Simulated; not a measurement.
# PH− (quartet): from Hartree-Fock to the top rungs at distance P1–H2 = 2.113 Å, 6-31++G**

Aim: climb from Hartree-Fock through coupled cluster and multireference methods for PH− (quartet) at one geometry and basis, and see what each rung misses.

Computed with an electronic-structure code, Gaussian basis. Level: 6-31++G**, core rule «outside noble gas», up to 5 orbitals frozen.

The runs, in order: UHF; CCSD(T) on ROHF; CCSD(T) on UHF; BCCD(T) on ROHF; CISD; CCSDT(Q) on ROHF; CCSDT(Q) on UHF; CASSCF and MRCISD+Q, 7 electrons in 5 orbitals; CASSCF and NEVPT2, 7 electrons in 5 orbitals; Full CI.

15 further runs of the same task are left out: 14 that didn't finish, 1 set aside as unsound or not needed.

## (1) The system

The geometry derives from a PBE0/def2-TZVPD stationary point (not a proven minimum). One bond is set to the value named and the two fragments are kept rigid.

2 atoms, charge -1, spin multiplicity 4.

Atoms are counted from 1 here; the program's logs count them from 0.

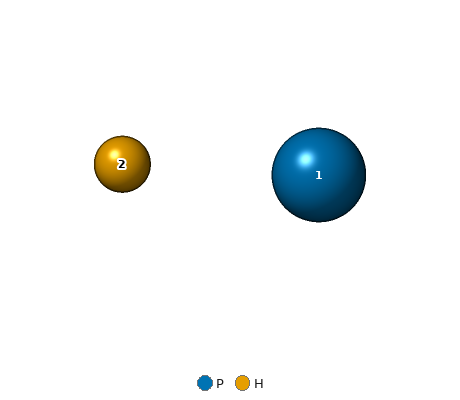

The structure; phosphorus blue, hydrogen amber; atoms are numbered from 1 in the order of the file.

In the tables R marks a restricted open-shell determinant and U an unrestricted one; 'valence' is the active space of 7 electrons in 5 orbitals; energies count from the table's Hartree-Fock row.

## (2) UHF

in.yaml

```yaml
crystal:
  periodic: [false, false, false]
  atoms:
    - {symbol: P, position_ang: [0.000000, 0.000000, 0.000000]}
    - {symbol: H, position_ang: [0.000000, 0.000000, 2.113000]}
basis:
  gaussian: {orbitals: "6-31++G**"}
total_charge: -1
magnetization: {spin_polarized: true, initial_magnetization: 3}
hamiltonian: {xc: hf}
output: {orbitals: {seedname: orbitals}}
```

Run with:

```sh
$ dft run in.yaml --threads 1 --pin off --events-out ev --progress --plain --max-ram 2393MiB
```

What it wrote:

```text
Functional definition: HF
  name "HF"
  cite "Fock, Z. Phys. 61, 126 (1930) doi:10.1007/BF01340294"
  parent pbe
  exchange = exact_x
  correlation = 0
251 factors; integrals over basis functions are off by at most 1.0e-3 eV
mean field evaluation 1: about -9283.1504 eV, gradient 8.7e0 eV
mean field evaluation 2: about -9283.1793 eV, gradient 8.7e0 eV
mean field evaluation 4: about -9284.1718 eV, gradient 1.2e0 eV
mean field evaluation 8: about -9284.2324 eV, gradient 2.0e-1 eV
mean field evaluation 16: about -9271.8525 eV, gradient 1.9e1 eV
mean field evaluation 32: about -9279.9729 eV, gradient 3.2e-1 eV
mean field -9284.23498516 eV, -341.1893426241 hartree, gradient 2.5e-5 eV, S^2 3.760029; 1 other end points of the search recorded, 0 dependent functions left out
reference -9284.23498516 eV, -341.1893426241 hartree; 10, 7 occupied and 19, 22 virtual orbitals, 251 factors
Total energy: -9284.23498516 eV, -341.1893426241 hartree
```

It took 0.15 s on 1 thread of Arm Neoverse V2, shared host.

From the report: ⟨S²⟩ of the determinant 3.760 (pure quartet: 3.75).

## (3) CCSD(T) on ROHF

in.yaml

```yaml
crystal:
  periodic: [false, false, false]
  atoms:
    - {symbol: P, position_ang: [0.000000, 0.000000, 0.000000]}
    - {symbol: H, position_ang: [0.000000, 0.000000, 2.113000]}
basis:
  gaussian: {orbitals: "6-31++G**"}
total_charge: -1
magnetization: {spin_polarized: false, initial_magnetization: 3}
correlation: {method: ccsd_t, electrons: outside_noble_gas}
output: {forces: true}
```

The command is unchanged.

What it wrote, shortened:

```text
Functional definition: HF
  name "HF"
  cite "Fock, Z. Phys. 61, 126 (1930) doi:10.1007/BF01340294"
  parent pbe
[...]
251 factors; integrals over basis functions are off by at most 1.0e-3 eV
[...]
mean field -9284.15036855 eV, -341.1862330211 hartree, gradient 2.6e-6 eV, S^2 3.750000; 5 other end points of the search recorded, 0 dependent functions left out
[...]
determinant -9284.15036855 eV, -341.1862330211 hartree, with singles and doubles -9287.08617851 eV, -341.2941220472 hartree
determinant -9282.72450959 eV, -341.1338336708 hartree, with singles and doubles -9285.32186634 eV, -341.2292847709 hartree
determinant -9281.80024890 eV, -341.0998677169 hartree, with singles and doubles -9285.16601666 eV, -341.2235574008 hartree
determinant -9281.43901791 eV, -341.0865927227 hartree, with singles and doubles -9284.72499860 eV, -341.2073502858 hartree
5 core orbitals not correlated: weight in the atoms' cores, before any rotation towards them, 1.000 or more for the frozen orbitals, at most 0.000 for the correlated occupied ones
reference -9284.15036855 eV, -341.1862330211 hartree; 5, 2 occupied and 19, 22 virtual orbitals, 251 factors
second order -2.27348556 eV of doubles, -0.05633151 eV of singles
cycle   1  -2.93615431 eV  change   -3.4e-4 eV  update   1.5e-3
[...]
cycle   9  -2.93699842 eV  change    4.6e-7 eV  update   1.0e-6
perturbative correction -0.08081013 eV, -0.0029697173 hartree
[...]
Total energy: -9287.16817710 eV, -341.2971354397 hartree
Atom 0 at     0.000000     0.000000     0.000000 Å, force     0.000000     0.000000     0.385330 eV/Å
Atom 1 at     0.000000     0.000000     2.113000 Å, force    -0.000000    -0.000000    -0.385330 eV/Å
Dipole moment:    -0.000000    -0.000000    -0.796859 e Å
```

Wall time 0.9 s (1 thread of Arm Neoverse V2, shared host).

From the report: correlation -3.0178 eV; T1 0.034; largest double amplitude 0.10.

## (4) CCSD(T) on UHF

Changes to in.yaml since step 3:

```diff
@@ -8,3 +8,3 @@
 total_charge: -1
-magnetization: {spin_polarized: false, initial_magnetization: 3}
+magnetization: {spin_polarized: true, initial_magnetization: 3}
 correlation: {method: ccsd_t, electrons: outside_noble_gas}
```

Launched as before.

What it wrote, shortened:

```text
Functional definition: HF
  name "HF"
  cite "Fock, Z. Phys. 61, 126 (1930) doi:10.1007/BF01340294"
  parent pbe
[...]
251 factors; integrals over basis functions are off by at most 1.0e-3 eV
[...]
mean field -9284.23498516 eV, -341.1893426241 hartree, gradient 2.4e-6 eV, S^2 3.760029; 1 other end points of the search recorded, 0 dependent functions left out
determinant -9284.23498516 eV, -341.1893426241 hartree, with singles and doubles -9287.08694671 eV, -341.2941502779 hartree
determinant -9282.82285733 eV, -341.1374478836 hartree, with singles and doubles -9285.32530516 eV, -341.2294111452 hartree
5 core orbitals not correlated: weight in the atoms' cores, before any rotation towards them, 1.000 or more for the frozen orbitals, at most 0.000 for the correlated occupied ones
reference -9284.23498516 eV, -341.1893426241 hartree; 5, 2 occupied and 19, 22 virtual orbitals, 251 factors
second order -2.22315018 eV of doubles, -0.00000000 eV of singles
cycle   1  -2.85219731 eV  change   -2.4e-4 eV  update   1.9e-3
[...]
cycle  10  -2.85312768 eV  change   -6.8e-7 eV  update   6.1e-7
perturbative correction -0.07982507 eV, -0.0029335172 hartree
[...]
Total energy: -9287.16793791 eV, -341.2971266497 hartree
Atom 0 at     0.000000     0.000000     0.000000 Å, force     0.000000     0.000000     0.387571 eV/Å
Atom 1 at     0.000000     0.000000     2.113000 Å, force    -0.000000     0.000000    -0.387571 eV/Å
Dipole moment:    -0.000000    -0.000000    -0.801675 e Å
```

Wall time 0.72 s (1 thread of Arm Neoverse V2, shared host).

From the report: ⟨S²⟩ of the determinant 3.760 (pure quartet: 3.75); correlation -2.9330 eV; T1 0.035; largest double amplitude 0.10.

## (5) BCCD(T) on ROHF

in.yaml

```yaml
crystal:
  periodic: [false, false, false]
  atoms:
    - {symbol: P, position_ang: [0.000000, 0.000000, 0.000000]}
    - {symbol: H, position_ang: [0.000000, 0.000000, 2.113000]}
basis:
  gaussian: {orbitals: "6-31++G**"}
total_charge: -1
magnetization: {spin_polarized: false, initial_magnetization: 3}
correlation: {method: bccd_t, electrons: outside_noble_gas}
```

The command is unchanged.

What it wrote, shortened:

```text
Functional definition: HF
  name "HF"
  cite "Fock, Z. Phys. 61, 126 (1930) doi:10.1007/BF01340294"
  parent pbe
[...]
251 factors; integrals over basis functions are off by at most 1.0e-3 eV
[...]
mean field -9284.15036855 eV, -341.1862330211 hartree, gradient 2.6e-6 eV, S^2 3.750000; 5 other end points of the search recorded, 0 dependent functions left out
[...]
determinant -9284.15036855 eV, -341.1862330211 hartree, with singles and doubles -9287.08617851 eV, -341.2941220472 hartree
determinant -9282.72450959 eV, -341.1338336708 hartree, with singles and doubles -9285.32186634 eV, -341.2292847709 hartree
determinant -9281.80024890 eV, -341.0998677169 hartree, with singles and doubles -9285.16601666 eV, -341.2235574008 hartree
determinant -9281.43901791 eV, -341.0865927227 hartree, with singles and doubles -9284.72499860 eV, -341.2073502858 hartree
5 core orbitals not correlated: weight in the atoms' cores, before any rotation towards them, 1.000 or more for the frozen orbitals, at most 0.000 for the correlated occupied ones
reference -9284.15036855 eV, -341.1862330211 hartree; 5, 2 occupied and 19, 22 virtual orbitals, 251 factors
second order -2.27348556 eV of doubles, -0.05633151 eV of singles
cycle   1  -2.93434977 eV  change    1.5e-3 eV  update   8.0e-3
[...]
cycle  10  -2.93336611 eV  change    3.9e-6 eV  update   4.2e-6
perturbative correction -0.08428433 eV, -0.0030973920 hartree
Total energy: -9287.16801899 eV, -341.2971296293 hartree
```

Run time: 0.72 s. Hardware: 1 thread of Arm Neoverse V2, shared host.

From the report: correlation -3.0177 eV; largest double amplitude 0.10.

## (6) CISD

Changes to in.yaml since step 5:

```diff
@@ -9,2 +9,2 @@
 magnetization: {spin_polarized: false, initial_magnetization: 3}
-correlation: {method: bccd_t, electrons: outside_noble_gas}
+correlation: {active_space: {ras: {orbitals: [2, 3, 19], electrons: 7, max_holes: 2, max_particles: 2}, fixed_orbitals: true}}
```

The command is unchanged.

What it wrote:

```text
Functional definition: HF
  name "HF"
  cite "Fock, Z. Phys. 61, 126 (1930) doi:10.1007/BF01340294"
  parent pbe
  exchange = exact_x
  correlation = 0
251 factors; integrals over basis functions are off by at most 1.0e-3 eV
mean field evaluation 1: about -9280.9696 eV, gradient 1.7e1 eV
mean field evaluation 2: about -9281.1052 eV, gradient 1.6e1 eV
mean field evaluation 4: about -9284.0518 eV, gradient 2.0e0 eV
mean field evaluation 8: about -9284.1494 eV, gradient 2.0e-1 eV
mean field evaluation 16: about -9284.1504 eV, gradient 2.0e-6 eV
mean field evaluation 32: about -9283.2407 eV, gradient 1.6e0 eV
mean field -9284.15036855 eV, -341.1862330211 hartree, gradient 2.6e-6 eV, S^2 3.750000; 3 other end points of the search recorded, 0 dependent functions left out
reference -9284.15036855 eV, -341.1862330211 hartree; 10, 7 occupied and 19, 22 virtual orbitals, 251 factors
state -9287.00008957 eV, -341.2909583369 hartree
Total energy: -9287.00008957 eV, -341.2909583369 hartree
```

Run time: 0.87 s. Hardware: 1 thread of Arm Neoverse V2, shared host.

From the report: 5,540 determinants.

## (7) CCSDT(Q) on ROHF

Changes to in.yaml since step 6:

```diff
@@ -9,2 +9,2 @@
 magnetization: {spin_polarized: false, initial_magnetization: 3}
-correlation: {active_space: {ras: {orbitals: [2, 3, 19], electrons: 7, max_holes: 2, max_particles: 2}, fixed_orbitals: true}}
+correlation: {method: ccsdt_q, electrons: outside_noble_gas}
```

Launched as before.

What it wrote, shortened:

```text
Functional definition: HF
  name "HF"
  cite "Fock, Z. Phys. 61, 126 (1930) doi:10.1007/BF01340294"
  parent pbe
[...]
426 factors; integrals over basis functions are off by at most 1.9e-7 eV
[...]
mean field -9284.15040381 eV, -341.1862343167 hartree, gradient 2.6e-6 eV, S^2 3.750000; 5 other end points of the search recorded, 0 dependent functions left out
determinant -9284.15040381 eV, -341.1862343167 hartree, with singles and doubles -9287.08622273 eV, -341.2941236723 hartree
determinant -9282.72455239 eV, -341.1338352437 hartree, with singles and doubles -9285.32192235 eV, -341.2292868290 hartree
determinant -9281.80027929 eV, -341.0998688336 hartree, with singles and doubles -9285.16606608 eV, -341.2235592168 hartree
determinant -9281.43904328 eV, -341.0865936552 hartree, with singles and doubles -9284.72503603 eV, -341.2073516613 hartree
5 core orbitals not correlated: weight in the atoms' cores, before any rotation towards them, 1.000 or more for the frozen orbitals, at most 0.000 for the correlated occupied ones
reference -9284.15040381 eV, -341.1862343167 hartree; 5, 2 occupied and 19, 22 virtual orbitals, 426 factors
second order -2.27350425 eV of doubles, -0.05633204 eV of singles
cycle   1  -2.73140983 eV  change   -4.0e-1 eV  update   6.5e-2
[...]
cycle  17  -3.03968053 eV  change    4.6e-7 eV  update   8.5e-7
perturbative correction -0.00326302 eV, -0.0001199138 hartree
Total energy: -9287.19334736 eV, -341.2980604296 hartree
```

Wall time 2.7 s (1 thread of Arm Neoverse V2, shared host).

From the report: correlation -3.0429 eV; T1 0.036; largest double amplitude 0.10.

[end of part 1 of 2]
